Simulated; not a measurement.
# SiH₄O (singlet): inputs that go wrong at distance O1–H3 along a hydrogen transfer = 1.308 Å

2 inputs are run for SiH₄O (singlet) as typed; the log has to tell whether the result can be used and what must change.

The runs use an electronic-structure code, Gaussian basis; the settings change from run to run.

7 further runs of the same task are left out: 2 for a mislabelled method, 5 that didn't finish.

### 1 What is computed

The geometry derives from fragments relaxed apart (PBE0/def2-TZVP) and kept rigid, so it is no stationary point. A hydrogen atom is moved between rigid fragments.

6 atoms, charge 0, spin multiplicity 1.

Atoms are counted from 1 here; the program's logs count them from 0.

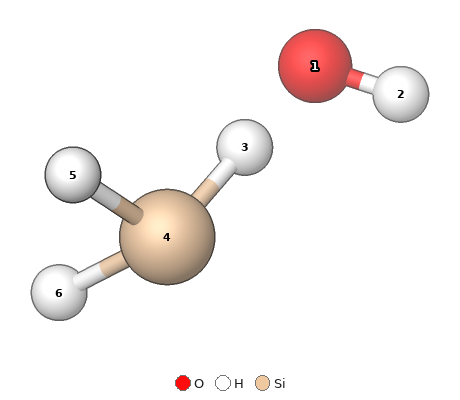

The geometry (oxygen red, hydrogen white, silicon light orange); atoms are numbered from 1 in the order of the file.

### 2 Input 1

File in.yaml:

```yaml
crystal:
  periodic: [false, false, false]
  atoms:
    - {symbol: O, position_ang: [-1.766951, 0.017219, 0.000000]}
    - {symbol: H, position_ang: [-2.016260, 0.943795, 0.000000]}
    - {symbol: H, position_ang: [-0.458951, 0.017219, 0.000000]}
    - {symbol: Si, position_ang: [0.981049, 0.017219, 0.000000]}
    - {symbol: H, position_ang: [1.593230, -0.857065, 1.090012]}
    - {symbol: H, position_ang: [1.593230, -0.857065, -1.090012]}
basis:
  gaussian: {orbitals: def2-SVP}
correlation: {active_space: {window: {electrons: 3, orbitals: 2}}}
scf: {lower_state_search: full}
```

Run with:

```console
> dft run in.yaml --threads 1 --pin off --events-out ev --progress --plain --max-ram 2393MiB
```

The log of the run:

```text
Functional definition: HF
  name "HF"
  cite "Fock, Z. Phys. 61, 126 (1930) doi:10.1007/BF01340294"
  parent pbe
  exchange = exact_x
  correlation = 0
507 factors; integrals over basis functions are off by at most 1.1e-3 eV
mean field evaluation 1: about -9948.4057 eV, gradient 4.2e1 eV
mean field evaluation 2: about -9948.4064 eV, gradient 4.2e1 eV
mean field evaluation 4: about -9952.8077 eV, gradient 3.3e0 eV
mean field evaluation 8: about -9952.9461 eV, gradient 3.4e-1 eV
mean field -9952.94794589 eV, -365.7640906612 hartree, gradient 1.0e-6 eV, S^2 0.000000; 0 other end points of the search recorded, 0 dependent functions left out
reference -9952.94794589 eV, -365.7640906612 hartree; 13, 13 occupied and 39, 39 virtual orbitals, 507 factors
Error: 3 electrons in 2 orbitals form no window around the highest filled level of the reference
```

Run time: 0.24 s. Hardware: 1 thread of Intel Xeon Platinum 8375C at 2.90GHz, shared host.

**Diagnosis.** The run stopped with an error. The active window can't be built from these electrons and orbitals. To mend it, choose counts that fit the spin, the electrons and the basis.

### 3 Input 2

File in.yaml:

```yaml
crystal:
  periodic: [false, false, false]
  atoms:
    - {symbol: O, position_ang: [-1.766951, 0.017219, 0.000000]}
    - {symbol: H, position_ang: [-2.016260, 0.943795, 0.000000]}
    - {symbol: H, position_ang: [-0.458951, 0.017219, 0.000000]}
    - {symbol: Si, position_ang: [0.981049, 0.017219, 0.000000]}
    - {symbol: H, position_ang: [1.593230, -0.857065, 1.090012]}
    - {symbol: H, position_ang: [1.593230, -0.857065, -1.090012]}
basis:
  gaussian: {orbitals: STO-3G}
correlation: {method: sc_nevpt2, electrons: all, active_space: {window: {electrons: 2, orbitals: 2}, places: [1, 2]}}
```

Same command.

The log of the run:

```text
Error: invalid value for `correlation.active_space`: name one of window, places and ras
```

Wall time 0.03 s (1 thread of Intel Xeon Platinum 8375C at 2.90GHz, shared host).

**Diagnosis.** The run was refused. The active space is defined twice. To mend it, keep one definition.

### 4 How the runs ended

```csv
input,level,ended,cause,time
1,"CASSCF(3,2)/def2-SVP",stopped by an error,the active window can't be built from these electrons and orbitals,0.24 s
2,"NEVPT2(2,2)/STO-3G",refused,the active space is defined twice,0.03 s
```

1 stopped by an error, 1 refused.
